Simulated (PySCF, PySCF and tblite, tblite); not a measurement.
# C₄H₆O: conformers and averaged spectra, part 2 of 3

PySCF and tblite. Atoms count from 0. The steps go on from the part before.

### 10 Couplings, conformer 2: B3LYP/pcJ-1

The job: settings as JSON, then the geometry in Å.

```
{"job": {"xc": "B3LYP", "basis": "pcJ-1", "kind": "j"}, "charge": 0, "multiplicity": 1}
O      1.849997    -0.437842    -1.091361
C      1.657639    -0.022028     0.024028
C      0.313642     0.221989     0.597764
C     -0.797068    -0.713550     0.163875
C     -0.770525     0.668680    -0.361729
H      2.517548     0.206654     0.704153
H      0.291192     0.609187     1.619625
H     -1.540003    -0.984307     0.917815
H     -0.494647    -1.517427    -0.512672
H     -1.494816     1.396279     0.011976
H     -0.448673     0.809233    -1.397135
```

The program printed:

```text
coarse grid: 9152 points
cycle   1  E = -231.0516487909  dE =  7.090e-01  |g| = 8.179e-01  |ddm| = 2.629e+00
cycle   2  E = -230.5089973718  dE =  5.427e-01  |g| = 1.843e+00  |ddm| = 2.608e+00
cycle   3  E = -231.1755482572  dE = -6.666e-01  |g| = 1.644e-01  |ddm| = 2.132e+00
cycle   4  E = -231.1802849068  dE = -4.737e-03  |g| = 9.589e-02  |ddm| = 2.018e-01
cycle   5  E = -231.1824048488  dE = -2.120e-03  |g| = 1.361e-02  |ddm| = 7.898e-02
cycle   6  E = -231.1824418138  dE = -3.697e-05  |g| = 4.594e-03  |ddm| = 1.287e-02
cycle   7  E = -231.1824464459  dE = -4.632e-06  |g| = 1.117e-03  |ddm| = 5.331e-03
final grid: 88272 points
cycle   8  E = -231.2328342019  dE = -1.063e-04  |g| = 7.360e-03  |ddm| = 1.915e-02
cycle   9  E = -231.2328064186  dE =  2.778e-05  |g| = 1.394e-02  |ddm| = 1.427e-02
cycle  10  E = -231.2328442474  dE = -3.783e-05  |g| = 1.975e-03  |ddm| = 1.049e-02
cycle  11  E = -231.2328449348  dE = -6.873e-07  |g| = 5.672e-04  |ddm| = 1.942e-03
cycle  12  E = -231.2328450029  dE = -6.813e-08  |g| = 1.188e-04  |ddm| = 4.739e-04
cycle  13  E = -231.2328450062  dE = -3.351e-09  |g| = 1.345e-05  |ddm| = 1.155e-04
cycle  14  E = -231.2328450063  dE = -3.064e-11  |g| = 5.697e-06  |ddm| = 1.283e-05
converged SCF energy = -231.2328450063

Indirect spin-spin couplings (Hz)
  i      j    bonds     total        FC       PSO       DSO        SD
  0 O    1 C    1     33.256    13.457    19.851    -0.052         -
  0 O    2 C    2      0.990    -1.571     2.524     0.037         -
  0 O    3 C    3     -1.358    -1.257    -0.110     0.009         -
  0 O    4 C    3     -1.379    -1.292    -0.096     0.009         -
  0 O    5 H    2     -4.975    -8.227     2.855     0.397         -
  0 O    6 H    3     -1.298    -2.439     0.793     0.348         -
  0 O    7 H    4     -0.308    -0.245    -0.284     0.221         -
  0 O    9 H    4     -0.309    -0.250    -0.280     0.220         -
  1 C    2 C    1     54.067    56.749    -2.960     0.278         -
  1 C    3 C    2     -2.006    -1.779    -0.229     0.001         -
  1 C    4 C    2     -1.993    -1.770    -0.224     0.001         -
  1 C    5 H    1    176.914   176.911    -0.996     0.998         -
  1 C    6 H    2      4.299     4.951    -0.536    -0.116         -
  1 C    7 H    3      2.810     2.820     0.367    -0.377         -
  1 C    8 H    3      5.313     5.526    -0.297     0.084         -
  1 C    9 H    3      2.811     2.821     0.367    -0.378         -
  1 C   10 H    3      5.321     5.547    -0.307     0.081         -
  2 C    3 C    1     11.582    12.190    -0.812     0.204         -
  2 C    4 C    1     11.760    12.381    -0.825     0.204         -
  2 C    5 H    2     34.634    35.115    -0.341    -0.139         -
  2 C    6 H    1    173.220   171.577     0.639     1.004         -
  2 C    7 H    2     -1.446    -1.543     0.352    -0.255         -
  2 C    8 H    2     -2.157    -2.344     0.401    -0.215         -
  2 C    9 H    2     -1.434    -1.529     0.350    -0.255         -
  2 C   10 H    2     -2.197    -2.383     0.399    -0.213         -
  3 C    4 C    1     18.239    20.130    -2.065     0.174         -
  3 C    5 H    3      0.802     0.852     0.371    -0.422         -
  3 C    6 H    2     -0.822    -0.939     0.436    -0.318         -
  3 C    7 H    1    171.515   170.100     0.635     0.779         -
  3 C    8 H    1    176.086   174.838     0.412     0.836         -
  3 C    9 H    2     -1.986    -1.865     0.266    -0.387         -
  3 C   10 H    2     -1.671    -1.569     0.227    -0.329         -
  4 C    5 H    3      0.854     0.904     0.376    -0.426         -
  4 C    6 H    2     -0.760    -0.876     0.436    -0.320         -
  4 C    7 H    2     -1.990    -1.870     0.266    -0.387         -
  4 C    8 H    2     -1.665    -1.565     0.229    -0.329         -
  4 C    9 H    1    171.497   170.079     0.639     0.780         -
  4 C   10 H    1    176.130   174.882     0.411     0.838         -
  5 H    6 H    3      1.521     1.635    -0.186     0.073         -
  5 H    7 H    4      0.240     0.310     1.429    -1.499         -
  5 H    8 H    4      0.295     0.447     1.369    -1.521         -
  5 H    9 H    4      0.238     0.307     1.442    -1.512         -
  5 H   10 H    4      0.273     0.427     1.391    -1.546         -
  6 H    7 H    3      8.811     8.876     0.219    -0.284         -
  6 H    8 H    3      4.911     4.953     2.643    -2.685         -
  6 H    9 H    3      8.743     8.809     0.225    -0.290         -
  6 H   10 H    3      4.957     5.000     2.645    -2.688         -
  7 H    8 H    2     -3.750    -3.871     3.102    -2.981         -
  7 H    9 H    3     10.170    10.291     0.419    -0.540         -
  7 H   10 H    3      8.191     8.282     2.727    -2.818         -
  8 H    9 H    3      8.157     8.248     2.726    -2.817         -
  8 H   10 H    3     11.108    11.194     0.076    -0.161         -
  9 H   10 H    2     -3.751    -3.873     3.103    -2.981         -
```

Wall time 14 s (1 thread of Arm Neoverse V1, shared host); peak memory 0.87 GiB.

Key values: HOMO -7.17 eV, LUMO -0.96 eV; dipole 2.83 D.

### 11 Excited states, conformer 1: PBE0/def2-SVPD in chloroform

The job: settings as JSON, then the geometry in Å.

```
{"job": {"xc": "PBE0", "basis": "def2-SVPD", "nstates": 6, "ntriplets": 0, "solvent": "chloroform", "kind": "uv"}, "charge": 0, "multiplicity": 1}
O      2.524699    -1.197940    -0.108755
C      1.639883    -0.386706    -0.048992
C      0.197661    -0.703520    -0.010803
C     -0.760387     0.273365    -0.656448
C     -0.694715     0.190785     0.822353
H      1.863801     0.716404    -0.013618
H     -0.031516    -1.771308    -0.058478
H     -1.620491    -0.155985    -1.175107
H     -0.328137     1.151068    -1.146513
H     -1.507044    -0.298131     1.364740
H     -0.215874     1.010179     1.367011
```

The program printed:

```text
coarse grid: 9152 points
cycle   1  E = -230.6672583049  dE =  7.027e-01  |g| = 6.893e-01  |ddm| = 4.506e+00
cycle   2  E = -230.3904936712  dE =  2.768e-01  |g| = 1.376e+00  |ddm| = 2.647e+00
cycle   3  E = -230.7626311252  dE = -3.721e-01  |g| = 1.027e-01  |ddm| = 1.932e+00
cycle   4  E = -230.7648160460  dE = -2.185e-03  |g| = 4.949e-02  |ddm| = 1.948e-01
cycle   5  E = -230.7654162026  dE = -6.002e-04  |g| = 6.754e-03  |ddm| = 7.828e-02
cycle   6  E = -230.7654259788  dE = -9.776e-06  |g| = 2.513e-03  |ddm| = 1.381e-02
final grid: 88272 points
cycle   7  E = -230.8053070346  dE = -1.091e-05  |g| = 1.222e-02  |ddm| = 1.348e-01
cycle   8  E = -230.8052323574  dE =  7.468e-05  |g| = 2.294e-02  |ddm| = 4.019e-02
cycle   9  E = -230.8053380224  dE = -1.057e-04  |g| = 1.672e-03  |ddm| = 2.667e-02
cycle  10  E = -230.8053386659  dE = -6.435e-07  |g| = 1.461e-04  |ddm| = 2.259e-03
cycle  11  E = -230.8053386713  dE = -5.395e-09  |g| = 4.150e-05  |ddm| = 6.253e-04
cycle  12  E = -230.8053386717  dE = -3.947e-10  |g| = 1.471e-05  |ddm| = 1.061e-04
converged SCF energy = -230.8053386717

Static polarisability (au): isotropic 61.595, principal 52.248 55.867 76.670

Singlet excitations
state   eV       nm        f      main configurations
  1   4.5386    273.2   0.00009   H->L 0.98
  2   6.9916    177.3   0.31177   H-1->L 0.92
  3   7.1275    174.0   0.00359   H-2->L 0.98
  4   7.5315    164.6   0.08479   H->L+1 0.47, H->L+2 0.34, H->L+3 0.14
  5   7.8017    158.9   0.02903   H->L+2 0.64, H->L+1 0.24, H->L+3 0.10
  6   7.9005    156.9   0.04491   H->L+3 0.72, H->L+1 0.24
```

Run time: 10 s. Hardware: 1 thread of Arm Neoverse V1, shared host; peak memory 0.7 GiB.

In short: HOMO -7.55 eV, LUMO -0.70 eV; dipole 4.23 D; S1 4.54 eV.

### 12 Excited states, conformer 2: PBE0/def2-SVPD in chloroform

The job: settings as JSON, then the geometry in Å.

```
{"job": {"xc": "PBE0", "basis": "def2-SVPD", "nstates": 6, "ntriplets": 0, "solvent": "chloroform", "kind": "uv"}, "charge": 0, "multiplicity": 1}
O      1.849997    -0.437842    -1.091361
C      1.657639    -0.022028     0.024028
C      0.313642     0.221989     0.597764
C     -0.797068    -0.713550     0.163875
C     -0.770525     0.668680    -0.361729
H      2.517548     0.206654     0.704153
H      0.291192     0.609187     1.619625
H     -1.540003    -0.984307     0.917815
H     -0.494647    -1.517427    -0.512672
H     -1.494816     1.396279     0.011976
H     -0.448673     0.809233    -1.397135
```

The program printed:

```text
coarse grid: 9152 points
cycle   1  E = -230.6647903717  dE =  7.018e-01  |g| = 6.936e-01  |ddm| = 4.491e+00
cycle   2  E = -230.3766063873  dE =  2.882e-01  |g| = 1.395e+00  |ddm| = 2.344e+00
cycle   3  E = -230.7618646503  dE = -3.853e-01  |g| = 9.893e-02  |ddm| = 1.692e+00
cycle   4  E = -230.7637886401  dE = -1.924e-03  |g| = 5.197e-02  |ddm| = 1.894e-01
cycle   5  E = -230.7644494846  dE = -6.608e-04  |g| = 6.448e-03  |ddm| = 8.060e-02
cycle   6  E = -230.7644583900  dE = -8.905e-06  |g| = 2.369e-03  |ddm| = 1.561e-02
final grid: 88272 points
cycle   7  E = -230.8037479285  dE = -8.652e-06  |g| = 1.231e-02  |ddm| = 1.183e-01
cycle   8  E = -230.8036739427  dE =  7.399e-05  |g| = 2.295e-02  |ddm| = 3.829e-02
cycle   9  E = -230.8037795446  dE = -1.056e-04  |g| = 1.798e-03  |ddm| = 2.450e-02
cycle  10  E = -230.8037802967  dE = -7.521e-07  |g| = 1.162e-04  |ddm| = 2.304e-03
cycle  11  E = -230.8037803000  dE = -3.266e-09  |g| = 4.251e-05  |ddm| = 4.557e-04
cycle  12  E = -230.8037803004  dE = -4.321e-10  |g| = 1.362e-05  |ddm| = 1.028e-04
converged SCF energy = -230.8037803004

Static polarisability (au): isotropic 60.442, principal 52.231 59.837 69.258

Singlet excitations
state   eV       nm        f      main configurations
  1   4.4203    280.5   0.00007   H->L 0.98
  2   6.7131    184.7   0.25212   H-1->L 0.96
  3   6.8477    181.1   0.00661   H-2->L 0.98
  4   7.4272    166.9   0.03119   H->L+1 0.89, H->L+4 0.08
  5   7.8428    158.1   0.07986   H->L+2 0.94
  6   8.0992    153.1   0.01251   H-3->L 0.79, H->L+4 0.17
```

Wall time 10 s (1 thread of Arm Neoverse V1, shared host); peak memory 0.69 GiB.

This run: HOMO -7.57 eV, LUMO -0.87 eV; dipole 3.58 D; S1 4.42 eV.

### 13 The ensemble: properties at PBE0/pcSseg-1 in chloroform

The job: settings as JSON, then the geometry in Å.

```
{"job": {"study": "conf", "smiles": "O=CC1CC1", "search": {"seed": 8802, "n_embed": 60, "ff_keep": 14, "window": 3.0, "nmax": 3, "temps": [150, 200, 250, 298.15, 400], "t_ref": 298.15, "order": 0.001, "geom": true}, "level": {"nmr": {"xc": "PBE0", "basis": "pcSseg-1", "solvent": "chloroform"}, "sp": {"xc": "B3LYP", "basis": "def2-TZVP", "solvent": "chloroform"}, "j": {"xc": "B3LYP", "basis": "pcJ-1"}, "uv": {"xc": "PBE0", "basis": "def2-SVPD", "nstates": 6, "ntriplets": 0, "solvent": "chloroform"}}, "kind": "conf"}, "charge": 0, "multiplicity": 1}
O      2.524699    -1.197940    -0.108755
C      1.639883    -0.386706    -0.048992
C      0.197661    -0.703520    -0.010803
C     -0.760387     0.273365    -0.656448
C     -0.694715     0.190785     0.822353
H      1.863801     0.716404    -0.013618
H     -0.031516    -1.771308    -0.058478
H     -1.620491    -0.155985    -1.175107
H     -0.328137     1.151068    -1.146513
H     -1.507044    -0.298131     1.364740
H     -0.215874     1.010179     1.367011
```

The program printed:

```text
conformer  sym    E(xTB)   E(DFT)   G(298.15 K)  weight  dipole/D
    1     Cs      0.000    0.000    0.000   0.7526    4.096
    2     Cs      0.691    0.770    0.659   0.2474    3.474

mean shielding (ppm) by class
class atoms           150 K      200 K      250 K   298.15 K      400 K
  0 O  0           -295.351   -294.408   -293.606   -292.986   -292.053
  1 C  1            -24.275    -24.496    -24.685     -24.83    -25.049
  2 C  2            158.555    158.717    158.856    158.963    159.124
  3 C  3,4          177.194    176.623    176.138    175.763    175.197
  4 H  5             22.646     22.536     22.442     22.369      22.26
  5 H  6              29.65     29.622     29.599     29.581     29.554
  6 H  7,9           30.116     30.118      30.12     30.121     30.123
  7 H  8,10          30.226     30.221     30.216     30.213     30.208
```

The search (ETKDG and KDG, MMFF94s, GFN2-xTB) embedded 60 structures, kept 2 distinct ones after the force field and 2 after xTB; 2 were carried on (window 3.0 kcal/mol at the search's own energies). Energies: B3LYP/def2-TZVP in chloroform with D3(BJ).

Conformer by conformer (298 K):

```tsv
no.	group	mirror pair	ΔE xTB	ΔE DFT	ΔG	weight (%)	μ (D)	O0–C1–C2–C3 (°)	A, B, C (GHz)
1	Cs	no	0.00	0.00	0.00	75.3	4.10	-148	16.03, 3.19, 3.04
2	Cs	no	0.69	0.77	0.66	24.7	3.47	34	11.49, 4.02, 3.86
```

Energies in kcal/mol. ΔG holds xTB vibrations and rotation, symmetry numbers and mirror pairs.

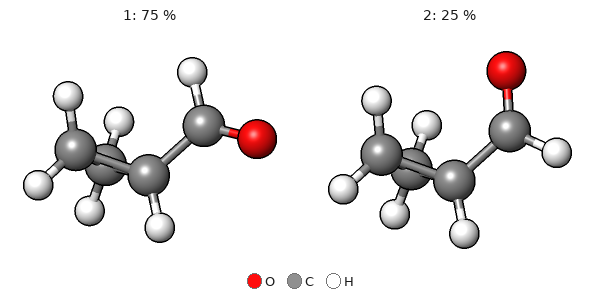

The conformers with their weights.

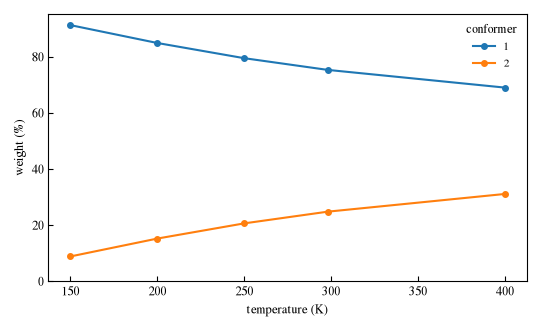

Weights against temperature.

Other ways of weighting, at the same temperature:

```tsv
scheme	1	2	mean μ (D)
DFT free energy	75	25	3.94
DFT energy, symmetry counted	79	21	3.96
DFT energy alone	79	21	3.96
xTB energy, symmetry counted	76	24	3.95
xTB free energy	73	27	3.93
lowest conformer only	100	0	4.10
equal weights	50	50	3.79
```

Shifts against references run at the same level (1H TMS 31.25, 13C TMS 185.2, 17O H2O 341.0 ppm of shielding), by class of atoms, at 298 K:

```tsv
atoms	environment	no. 1	no. 2	average	measured
C1	aldehyde carbonyl carbon	209.1	212.6	210.0	–
C2	three-membered-ring carbon	26.8	24.3	26.2	22.7
C3, C4	three-membered-ring carbon	7.2	16.1	9.4	7.4
H5	hydrogen on an aldehyde carbonyl carbon	8.45	10.18	8.88	–
H6	hydrogen on a three-membered-ring carbon	1.56	1.99	1.67	1.79
H7, H9	hydrogen on a three-membered-ring carbon	1.13	1.11	1.13	–
H8, H10	hydrogen on a three-membered-ring carbon	1.01	1.10	1.03	–
O0	aldehyde oxygen	637.6	622.8	634.0	–
```

Measured: solution, not stated per compound (mostly CDCl3 or CCl4); Pretsch, Buehlmann, Badertscher, Structure Determination of Organic Compounds, 4th ed. (2009).

Couplings (Hz, B3LYP/pcJ-1; one pair named for each class), from conformers that hold 100 % of the weight:

```tsv
pair	bonds	no. 1	no. 2	average
C2–H6	1	175.9	173.2	175.3
C3–H7	1	175.3	171.5	174.4
C1–H5	1	171.4	176.9	172.8
C3–H8	1	170.1	176.1	171.6
C1–C2	1	57.6	54.1	56.7
O0–C1	1	32.3	33.3	32.5
C3–C4	1	18.3	18.2	18.3
C2–C3	1	12.2	11.7	12.0
C2–H5	2	30.0	34.6	31.1
H7–H8	2	-5.7	-3.8	-5.2
O0–H5	2	-4.2	-5.0	-4.4
C2–H8	2	-1.8	-2.2	-1.9
C3–H10	2	-1.8	-1.7	-1.7
C2–H7	2	-1.7	-1.4	-1.6
C3–H9	2	-1.5	-2.0	-1.6
O0–C2	2	-1.1	1.0	-0.6
H8–H10	3	11.1	11.1	11.1
H7–H9	3	9.7	10.2	9.8
H6–H7	3	9.3	8.8	9.2
H7–H10	3	7.6	8.2	7.8
C1–H8	3	7.1	5.3	6.7
H5–H6	3	7.3	1.5	5.8
H6–H8	3	5.2	4.9	5.1
C1–H7	3	3.9	2.8	3.6
```

Effective distances for nuclear Overhauser effects, ⟨r⁻⁶⟩^(−1/6) over all pairs of two classes (Å): H7···H8 2.05; H6···H7 2.53; H5···H8 2.62; H5···H6 2.82; H6···H8 3.13; H5···H7 3.86.

Lowest and brightest singlet by conformer (PBE0/def2-SVPD in chloroform): no. 1 4.54 and 6.99 eV; no. 2 4.42 and 6.71 eV.

### 14 Shieldings, conformer 1: PBE0/pcSseg-1

The job: settings as JSON, then the geometry in Å.

```
{"job": {"xc": "PBE0", "basis": "pcSseg-1", "kind": "nmr", "pop": false}, "charge": 0, "multiplicity": 1}
O      2.524699    -1.197940    -0.108755
C      1.639883    -0.386706    -0.048992
C      0.197661    -0.703520    -0.010803
C     -0.760387     0.273365    -0.656448
C     -0.694715     0.190785     0.822353
H      1.863801     0.716404    -0.013618
H     -0.031516    -1.771308    -0.058478
H     -1.620491    -0.155985    -1.175107
H     -0.328137     1.151068    -1.146513
H     -1.507044    -0.298131     1.364740
H     -0.215874     1.010179     1.367011
```

The program printed:

```text
coarse grid: 9152 points
cycle   1  E = -230.7715520742  dE =  7.662e-01  |g| = 7.446e-01  |ddm| = 2.859e+00
cycle   2  E = -230.3940170859  dE =  3.775e-01  |g| = 1.576e+00  |ddm| = 2.389e+00
cycle   3  E = -230.8805840594  dE = -4.866e-01  |g| = 1.274e-01  |ddm| = 1.880e+00
cycle   4  E = -230.8837976320  dE = -3.214e-03  |g| = 6.444e-02  |ddm| = 1.591e-01
cycle   5  E = -230.8847712457  dE = -9.736e-04  |g| = 1.008e-02  |ddm| = 5.892e-02
cycle   6  E = -230.8847916603  dE = -2.041e-05  |g| = 3.578e-03  |ddm| = 9.348e-03
cycle   7  E = -230.8847944692  dE = -2.809e-06  |g| = 7.943e-04  |ddm| = 4.875e-03
final grid: 88272 points
cycle   8  E = -230.9254758016  dE = -1.134e-05  |g| = 1.179e-02  |ddm| = 2.652e-02
cycle   9  E = -230.9253976687  dE =  7.813e-05  |g| = 2.339e-02  |ddm| = 2.641e-02
cycle  10  E = -230.9255032431  dE = -1.056e-04  |g| = 1.706e-03  |ddm| = 1.893e-02
cycle  11  E = -230.9255038750  dE = -6.319e-07  |g| = 1.866e-04  |ddm| = 1.342e-03
cycle  12  E = -230.9255038826  dE = -7.628e-09  |g| = 8.294e-05  |ddm| = 3.139e-04
cycle  13  E = -230.9255038842  dE = -1.583e-09  |g| = 1.607e-05  |ddm| = 8.732e-05
cycle  14  E = -230.9255038843  dE = -5.599e-11  |g| = 5.122e-06  |ddm| = 1.800e-05
converged SCF energy = -230.9255038843

GIAO shielding tensors (ppm)
atom      isotropic    diamagn.    paramagn.     s11        s22        s33       span
  0 O     -338.920     395.726    -734.646   -899.930   -450.269    333.439   1233.369
  1 C      -17.849     247.410    -265.259   -121.089     -5.076     72.617    193.707
  2 C      159.762     254.267     -94.505    105.078    146.611    227.596    122.518
  3 C      178.409     251.482     -73.074    151.767    179.103    204.355     52.588
  4 C      178.448     251.724     -73.276    151.707    179.427    204.211     52.504
  5 H       22.832      28.281      -5.449     19.906     20.712     27.876      7.970
  6 H       29.773      31.632      -1.858     24.273     27.358     37.690     13.417
  7 H       30.314      29.929       0.384     24.917     26.215     39.809     14.891
  8 H       30.443      30.377       0.066     24.929     27.011     39.387     14.458
  9 H       30.312      29.931       0.381     24.926     26.202     39.809     14.884
 10 H       30.464      30.381       0.083     24.967     27.026     39.398     14.431
```

Run time: 6.2 s. Hardware: 1 thread of Arm Neoverse V1, shared host; peak memory 0.59 GiB.

Key values: HOMO -7.37 eV, LUMO -0.54 eV; dipole 3.30 D.

### 15 Single-point energy, conformer 1: B97-D/def2-SVP

Changed since step 14:

```diff
@@ -1,2 +1,2 @@
-{"job": {"xc": "PBE0", "basis": "pcSseg-1", "kind": "nmr", "pop": false}, "charge": 0, "multiplicity": 1}
+{"job": {"xc": "B97-D", "basis": "def2-SVP", "kind": "sp"}, "charge": 0, "multiplicity": 1}
 O      2.524699    -1.197940    -0.108755
```

The program printed:

```text
coarse grid: 9152 points
cycle   1  E = -230.6917646815  dE =  5.919e-01  |g| = 8.446e-01  |ddm| = 3.506e+00
cycle   2  E = -229.5338847738  dE =  1.158e+00  |g| = 2.366e+00  |ddm| = 5.759e+00
cycle   3  E = -230.8233202474  dE = -1.289e+00  |g| = 2.780e-01  |ddm| = 5.156e+00
cycle   4  E = -230.8374104127  dE = -1.409e-02  |g| = 1.746e-01  |ddm| = 5.695e-01
cycle   5  E = -230.8449428620  dE = -7.532e-03  |g| = 2.623e-02  |ddm| = 1.919e-01
cycle   6  E = -230.8451006426  dE = -1.578e-04  |g| = 8.841e-03  |ddm| = 3.514e-02
cycle   7  E = -230.8451231709  dE = -2.253e-05  |g| = 1.490e-03  |ddm| = 1.837e-02
cycle   8  E = -230.8451235728  dE = -4.018e-07  |g| = 8.388e-04  |ddm| = 2.931e-03
final grid: 88272 points
cycle   9  E = -230.8874081457  dE = -4.539e-05  |g| = 8.166e-03  |ddm| = 3.894e-02
cycle  10  E = -230.8873735326  dE =  3.461e-05  |g| = 1.441e-02  |ddm| = 2.496e-02
cycle  11  E = -230.8874214536  dE = -4.792e-05  |g| = 4.673e-03  |ddm| = 1.910e-02
cycle  12  E = -230.8874258724  dE = -4.419e-06  |g| = 4.759e-04  |ddm| = 6.671e-03
cycle  13  E = -230.8874259222  dE = -4.978e-08  |g| = 1.038e-04  |ddm| = 4.965e-04
cycle  14  E = -230.8874259250  dE = -2.809e-09  |g| = 1.766e-05  |ddm| = 1.761e-04
cycle  15  E = -230.8874259251  dE = -8.748e-11  |g| = 3.308e-06  |ddm| = 3.422e-05
converged SCF energy = -230.8874259251
```

It took 5.8 s on 1 thread of Arm Neoverse V1, shared host; peak memory 0.46 GiB.

In short: HOMO -5.60 eV, LUMO -1.42 eV; dipole 3.03 D.

[end of part 2 of 3]
